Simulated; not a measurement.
## Mg2NiH4: an electron-density study

Space group Imm2; computed without spin polarisation. The cell comes from a database of computed structures, not from a measurement.

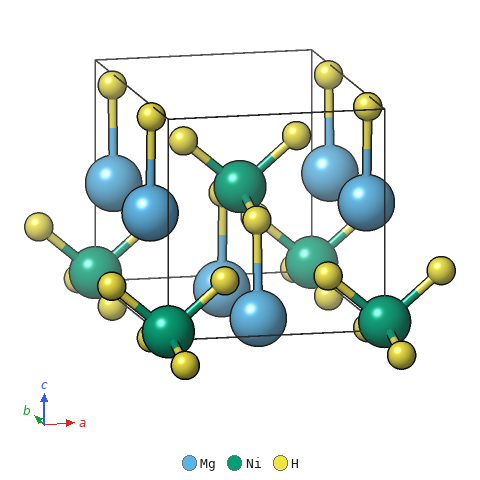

The conventional cell.

Input

```
crystal:
  lattice:
    - [-2.2626250272, 3.164564, 2.2917846966]
    - [2.2626250272, -3.164564, 2.2917846966]
    - [2.2626250272, 3.164564, -2.2917846966]
  atoms:
    - { symbol: Mg, position: [0.759637, 0.509293, 0.250344] }
    - { symbol: Mg, position: [0.258949, 0.509293, 0.749656] }
    - { symbol: Ni, position: [0.038452, 0.038452, 0.0] }
    - { symbol: H, position: [0.180646, 0.948599, 0.232047] }
    - { symbol: H, position: [0.256882, 0.995437, 0.738555] }
    - { symbol: H, position: [0.256882, 0.518327, 0.261445] }
    - { symbol: H, position: [0.716552, 0.948599, 0.767953] }
basis:
  ecutwfc: 420
  fft_grid_basis: typed
kpoints:
  mp_grid: { grid: [10, 10, 10] }
hamiltonian:
  xc: pbe
  pseudopotentials: { kind: paw }
scf:
  occupations: { method: gaussian, width: 0.05 }
output:
  forces: true
  stress: true
  eigenvalues: true
  bader: true
  write_density: true
  volumetric_format: npy
  elf: true
```

Run with:

```sh
dft run input.yaml --threads 2 --pin off --max-ram 4096MiB --backend cpu --events-out ev --progress --plain --runs-dir out
```

The picture shows the conventional cell (a = 4.53 Å, b = 6.33 Å, c = 4.58 Å, α = 90.00°, β = 90.00°, γ = 90.00°).

All numbers below come from DFT PBE, scalar-relativistic, plane waves, PAW.

Core electrons are frozen (PAW), so the maps are meaningful between the atoms, not at the nuclei.

Part 1: Bonding charge

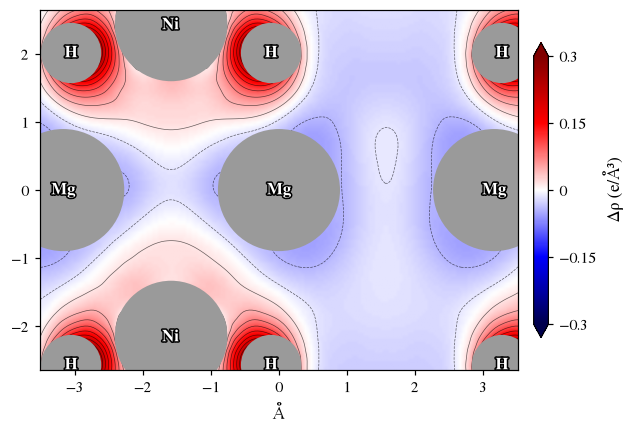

Deformation density (self-consistent density less superposed neutral spherical atoms): a map on the (100) plane of the conventional cell, with grey discs over the atomic cores. Cores are masked to 0.9 Å (Mg), 0.8 Å (Ni) and 0.4 Å (H).

What does the deformation density say about the bonding?

H–Ni (1.53 Å): Δρ is +0.011 e/Å³ at the midpoint (inside or at the edge of a masked core, so read it with care).
H–Mg (2.02 Å): Δρ is −0.013 e/Å³ at the midpoint (close to a masked core, so read it with care).
Mg–Ni (2.68 Å): Δρ is +0.010 e/Å³ at the midpoint.
Mg–Mg (3.16 Å): Δρ is −0.015 e/Å³ at the midpoint.
Over the whole cell, outside the masked cores, the largest gain lies at the edge of the masked core of H, and the largest loss lies at the edge of the masked core of Mg.
The rearranged charge, half the integral of |Δρ|, is about 0.15 e an atom.
Bader charges: Mg +1.60, Ni −0.81 and H −0.60 e.

Part 2: States by energy

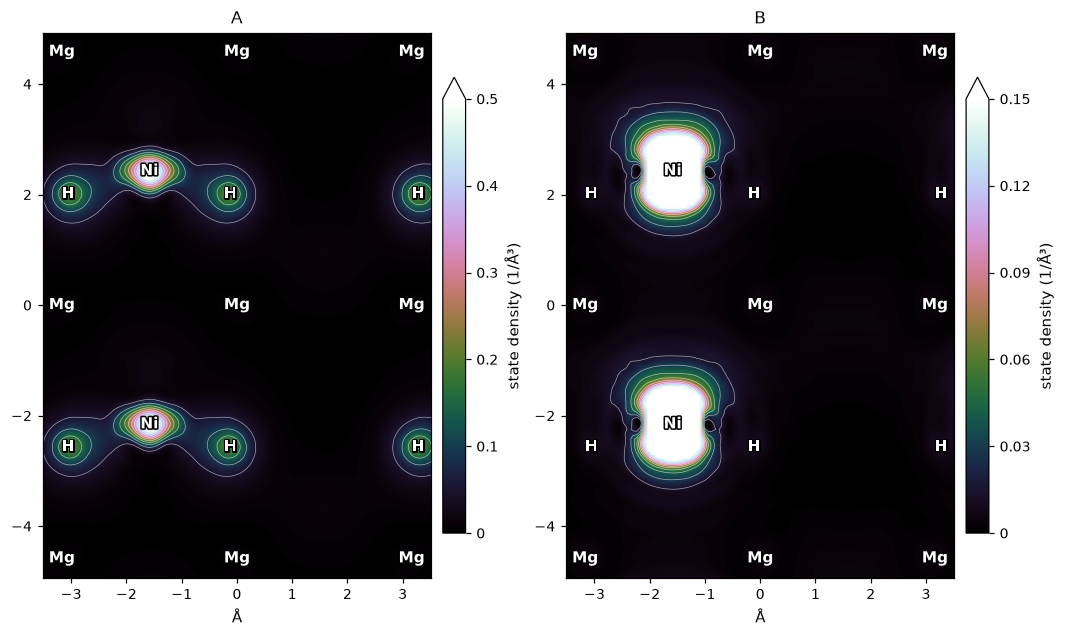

Mg2NiH4: densities of the states in two energy windows, on the (100) plane of the conventional cell.

Match the panels to the energy ranges (zero at the valence-band maximum): −10.0 to −4.0 eV and −3.1 to −2.1 eV.

Panel A: −10.0 to −4.0 eV, a separate group of bands, mainly H 1s (60 %), Ni 3d (20 %) and Mg 3s (10 %).
Panel B: −3.1 to −2.1 eV, the lower third of the upper valence band, mainly Ni 3d (85 %) and Mg 3s (10 %).
The characters are Löwdin shares on a minimal set of atomic orbitals.

Part 3: Taking out a sublattice

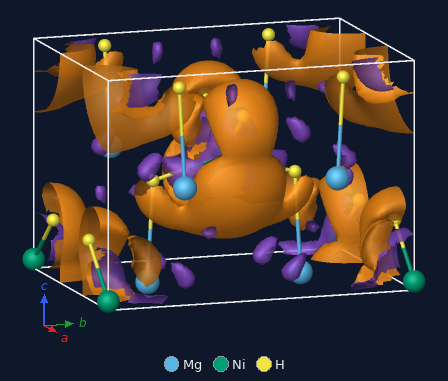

Density of the crystal less the densities of its Mg sublattice and of the rest (Ni and H), each computed alone with the atoms in place (the rest with spin, the Mg sublattice without): orange surfaces at +0.03 and purple ones at −0.03 e/Å³, in the conventional cell seen slightly off an axis (the regions close to the nuclei are left out). Cores are masked to 0.9 Å (Mg), 0.8 Å (Ni) and 0.4 Å (H).

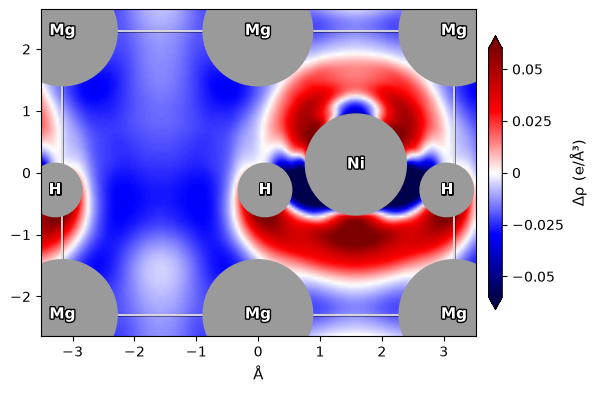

Second picture: a map on the (100) plane of the conventional cell, with grey discs over the atomic cores.

What does the difference density show?

Over the whole cell, outside the masked cores, the largest gain, 0.18 e/Å³, lies 0.9 Å from a nickel nucleus and 1.6 Å from a hydrogen one, and the largest loss lies at the edge of the masked core of Ni.
- About 0.4 e is rearranged for each Mg atom.
- By Bader's partition Mg carries +1.60 e, so it gives electrons to the rest.

How much energy binds the Mg sublattice to the rest, with both frozen?

E(crystal) − E(Mg sublattice) − E(rest) is −3.4 eV for each Mg atom (negative: bound). The references are the frozen sublattices, not the elements, so this isn't a formation energy. A moment in a sublattice run without spin would make it less negative.

Part 4: Moving an atom

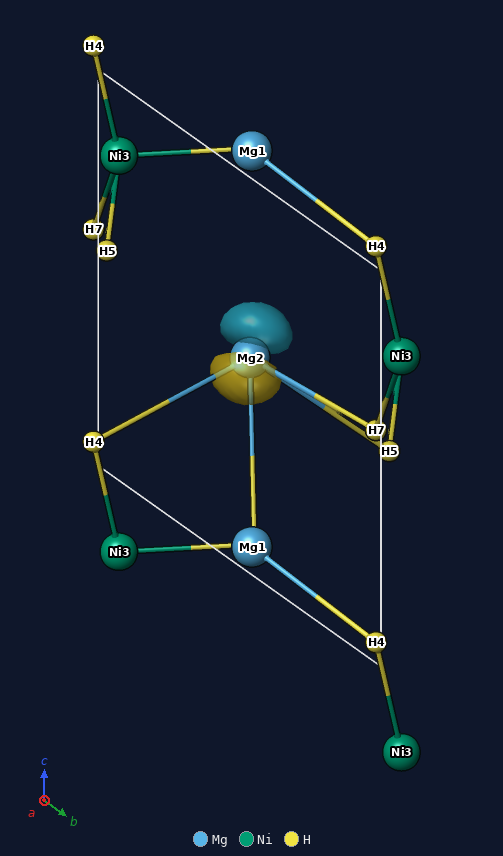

Mg2NiH4: one atom of the 7-atom cell (and its periodic copies) was moved a little. Density after less density before, yellow at +2 and cyan at −2 e/Å³, seen along the a axis; cell a = 4.52 Å, b = 4.52 Å, c = 4.52 Å, α = 119.85°, β = 91.00°, γ = 118.99°. The lobes lie largely inside the PAW sphere, where the density is a smoothed one.

Find the displaced atom and its direction.

Mg2 moved towards the yellow lobe, downwards in the picture. In the run the shift was 0.10 Å roughly along [0 0 −1] in the axes of the cell drawn.

How much does the computed force on the atom change?

The force on it changes by 0.41 eV/Å along the move, against it: a stiffness of about 4.1 eV/Å² for this sublattice shift.

Run times: 88 s (base cell), 27 s (state densities), 110 s (the rest), 11 s (sublattice Mg) and 2.2 min (moved atom), on 2 threads of Arm Neoverse N1, with other jobs on the host.
